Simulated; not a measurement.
**C₃H₅BrO: inputs that go wrong**

Aim: try 3 inputs for C₃H₅BrO as typed, read how each ends, and find what has to change.

The runs use an electronic-structure code, Gaussian basis; the settings change from run to run.

### 1 The molecule

An earlier PBE0-D4 in a triple-zeta def2 set relaxation fixed the geometry.

10 atoms, charge 0, spin multiplicity 1.

Atoms are counted from 1 here; the program's logs count them from 0.

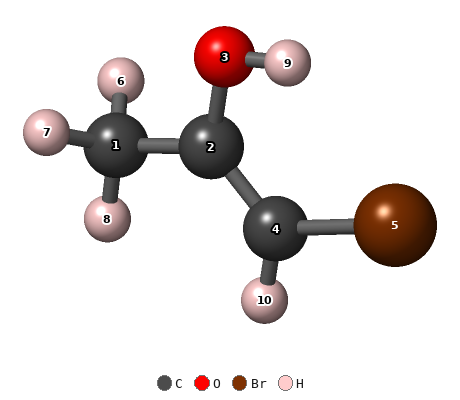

The geometry (carbon dark grey, oxygen red, bromine brown, hydrogen pink); atoms are numbered from 1 in the order of the file.

### 2 Try 1

in.yaml reads:

```yaml
crystal:
  periodic: [false, false, false]
  atoms:
    - {symbol: C, position_ang: [-0.740354, -0.459443, 1.033233]}
    - {symbol: C, position_ang: [0.146370, 0.181382, 0.027783]}
    - {symbol: O, position_ang: [0.807815, 1.243300, 0.518478]}
    - {symbol: C, position_ang: [0.261571, -0.263103, -1.223898]}
    - {symbol: Br, position_ang: [1.404907, 0.594546, -2.453169]}
    - {symbol: H, position_ang: [-1.474463, 0.263854, 1.397375]}
    - {symbol: H, position_ang: [-0.150981, -0.792135, 1.891511]}
    - {symbol: H, position_ang: [-1.263518, -1.314266, 0.607751]}
    - {symbol: H, position_ang: [1.363497, 1.609846, -0.185413]}
    - {symbol: H, position_ang: [-0.271744, -1.115281, -1.610749]}
basis:
  gaussian: {orbitals: STO-3G}
total_charge: 4
hamiltonian: {xc: {name: PBE0}, dispersion: d3bj}
accuracy: high
output: {forces: true}
```

On the command line:

```sh
> dft run in.yaml --threads 4 --pin off --events-out ev --progress --plain --max-ram 10444MiB
```

What it wrote, cut to the lines that bear on the results:

```text
Functional definition: PBE0
  name "PBE0"
  cite "Adamo & Barone, J. Chem. Phys. 110, 6158 (1999) doi:10.1063/1.478522"
  cite "Perdew, Burke & Ernzerhof, Phys. Rev. Lett. 77, 3865 (1996) doi:10.1103/PhysRevLett.77.3865"
  parent pbe
[...]
780 factors; integrals over basis functions are off by at most 1.4e-8 eV
[...]
mean field -74365.00771220 eV, -2732.8636270108 hartree, gradient 2.2e-8 eV, S^2 0.000000; 2 other end points of the search recorded, 0 dependent functions left out
[...]
reference -74365.00771386 eV, -2732.8636270715 hartree; 31, 31 occupied and 12, 12 virtual orbitals, 780 factors
Total energy: -74365.19704789 eV, -2732.8705849689 hartree
Atom 0 at    -0.740354    -0.459443     1.033233 Å, force     4.013472    -2.494742    -5.233321 eV/Å
Atom 1 at     0.146370     0.181382     0.027783 Å, force    -1.495589     1.784494     9.810936 eV/Å
Atom 2 at     0.807815     1.243300     0.518478 Å, force    -2.190022    -0.799775     4.127386 eV/Å
Atom 3 at     0.261571    -0.263103    -1.223898 Å, force     3.383556    -0.021365    -9.403854 eV/Å
Atom 4 at     1.404907     0.594546    -2.453169 Å, force     0.426043    -0.724299    -2.174728 eV/Å
Atom 5 at    -1.474463     0.263854     1.397375 Å, force    -4.415923     2.875521     3.620096 eV/Å
Atom 6 at    -0.150981    -0.792135     1.891511 Å, force     1.547977     0.273329     4.487695 eV/Å
Atom 7 at    -1.263518    -1.314266     0.607751 Å, force    -2.913633    -1.482204    -0.981181 eV/Å
Atom 8 at     1.363497     1.609846    -0.185413 Å, force     3.526496     3.588978    -2.667245 eV/Å
Atom 9 at    -0.271744    -1.115281    -1.610749 Å, force    -1.882377    -2.999936    -1.585782 eV/Å
Dipole moment:    -1.353607    -0.738050     1.898839 e Å
```

Wall time 2.5 s (4 threads of Arm Neoverse V1, shared host).

What is wrong: It ended without an error, which proves nothing about the input. The charge is far from anything that the molecule holds. It asks for charge +4; the species has 0. Its energy belongs to another ion. Cure: type the charge that the molecule really has.

### 3 Try 2

in.yaml reads:

```yaml
crystal:
  periodic: [false, false, false]
  atoms:
    - {symbol: C, position_ang: [-0.740354, -0.459443, 1.033233]}
    - {symbol: C, position_ang: [0.146370, 0.181382, 0.027783]}
    - {symbol: O, position_ang: [0.807815, 1.243300, 0.518478]}
    - {symbol: C, position_ang: [0.261571, -0.263103, -1.223898]}
    - {symbol: Br, position_ang: [1.404907, 0.594546, -2.453169]}
    - {symbol: H, position_ang: [-1.474463, 0.263854, 1.397375]}
    - {symbol: H, position_ang: [-0.150981, -0.792135, 1.891511]}
    - {symbol: H, position_ang: [-1.263518, -1.314266, 0.607751]}
    - {symbol: H, position_ang: [1.363497, 1.609846, -0.185413]}
    - {symbol: H, position_ang: [-0.271744, -1.115281, -1.610749]}
basis:
  gaussian: {orbitals: def2-SVP}
magnetization: {spin_polarized: true, initial_magnetization: 8}
hamiltonian: {xc: {name: B2GP-PLYP}, pseudopotentials: {relativity: scalar}}
output: {forces: true}
```

Same command.

What it wrote, cut to the lines that bear on the results:

```text
Functional definition: B2GP-PLYP
  name "B2GP-PLYP"
  cite "Karton, Tarnopolsky, Lamère, Schatz & Martin, J. Phys. Chem. A 112, 12868 (2008) doi:10.1021/jp801805p"
  cite "Becke, Phys. Rev. A 38, 3098 (1988) doi:10.1103/PhysRevA.38.3098"
  cite "Lee, Yang & Parr, Phys. Rev. B 37, 785 (1988) doi:10.1103/PhysRevB.37.785"
[...]
1131 factors; integrals over basis functions are off by at most 1.1e-3 eV
[...]
a density is far from that of the atoms, so the factors are made again for it
1188 factors; integrals over basis functions are off by at most 1.1e-3 eV
[...]
mean field -75886.55963040 eV, -2788.7796286595 hartree, gradient 2.7e-6 eV, S^2 20.019445; 9 other end points of the search recorded, 0 dependent functions left out
[...]
Relativity: scalar
Atom 0 at    -0.740354    -0.459443     1.033233 Å, force     0.855751     0.598877    -1.025192 eV/Å
Atom 1 at     0.146370     0.181382     0.027783 Å, force    -6.181630    -4.725996     6.450183 eV/Å
Atom 2 at     0.807815     1.243300     0.518478 Å, force    -1.167071     2.711066     8.870161 eV/Å
Atom 3 at     0.261571    -0.263103    -1.223898 Å, force     0.597895     0.605744    -0.308305 eV/Å
Atom 4 at     1.404907     0.594546    -2.453169 Å, force     4.440357     2.397237    -6.757904 eV/Å
Atom 5 at    -1.474463     0.263854     1.397375 Å, force    -0.379297     0.436327     0.559496 eV/Å
Atom 6 at    -0.150981    -0.792135     1.891511 Å, force     0.205239    -0.032063     0.778999 eV/Å
Atom 7 at    -1.263518    -1.314266     0.607751 Å, force    -0.247581    -0.595559    -0.602481 eV/Å
Atom 8 at     1.363497     1.609846    -0.185413 Å, force     5.297834     4.189057    -5.233208 eV/Å
Atom 9 at    -0.271744    -1.115281    -1.610749 Å, force    -3.421497    -5.584690    -2.731749 eV/Å
Dipole moment:     0.560945     0.555634    -0.316134 e Å
```

It took 60 s on 4 threads of Arm Neoverse V1, shared host; peak memory 0.6 GiB.

What is wrong: The run converged, but a converged run isn't a right one. The spin is set far too high for this molecule. It asks for 8 unpaired electrons; the ground state has 0. Its energy belongs to an excited spin state, not the ground state. To mend it, set initial_magnetization back to that of the ground state.

### 4 Try 3

in.yaml reads:

```yaml
crystal:
  periodic: [true, true, true]
  atoms:
    - {symbol: C, position_ang: [-0.740354, -0.459443, 1.033233]}
    - {symbol: C, position_ang: [0.146370, 0.181382, 0.027783]}
    - {symbol: O, position_ang: [0.807815, 1.243300, 0.518478]}
    - {symbol: C, position_ang: [0.261571, -0.263103, -1.223898]}
    - {symbol: Br, position_ang: [1.404907, 0.594546, -2.453169]}
    - {symbol: H, position_ang: [-1.474463, 0.263854, 1.397375]}
    - {symbol: H, position_ang: [-0.150981, -0.792135, 1.891511]}
    - {symbol: H, position_ang: [-1.263518, -1.314266, 0.607751]}
    - {symbol: H, position_ang: [1.363497, 1.609846, -0.185413]}
    - {symbol: H, position_ang: [-0.271744, -1.115281, -1.610749]}
basis:
  gaussian: {orbitals: cc-pVTZ}
hamiltonian: {xc: {name: wB97M-V}}
scf: {lower_state_search: full}
output: {forces: true}
```

Launched as before.

What it wrote:

```text
Error: YAML parse error: error: line 2 column 3: crystal: missing field `lattice` (a structure is typed as `lattice` and `atoms`, a molecule's as `atoms` in Å alone, or read from a run's directory, `checkpoint`)
 --> <input>:2:3
  |
1 | crystal:
2 |   periodic: [true, true, true]
  |   ^ crystal: missing field `lattice` (a structure is typed as `lattice` and `atoms`, a molecule's as `atoms` in Å alone, or read from a run's directory, `checkpoint`)
3 |   atoms:
4 |     - {symbol: C, position_ang: [-0.740354, -0.459443, 1.033233]}
  |
```

Wall time 0.05 s (4 threads of Arm Neoverse V1, shared host).

**Diagnosis.** Refused before any calculation. The molecule is marked periodic without a cell. To mend it, set periodic to false, or give a lattice.

### 5 How the tries ended

```
try               level      ended                                                    cause    time
  1         PBE0/STO-3G  converged  the charge is far from anything that the molecule holds   2.5 s
  2  B2GP-PLYP/def2-SVP  converged           the spin is set far too high for this molecule    60 s
  3     wB97M-V/cc-pVTZ    refused           the molecule is marked periodic without a cell  0.05 s
```

In words: 2 converged, 1 refused. A refusal costs next to no computing time. The dangerous case is the input that converges on a wrong geometry, charge, spin, basis or grid: often only a look at the input shows it.
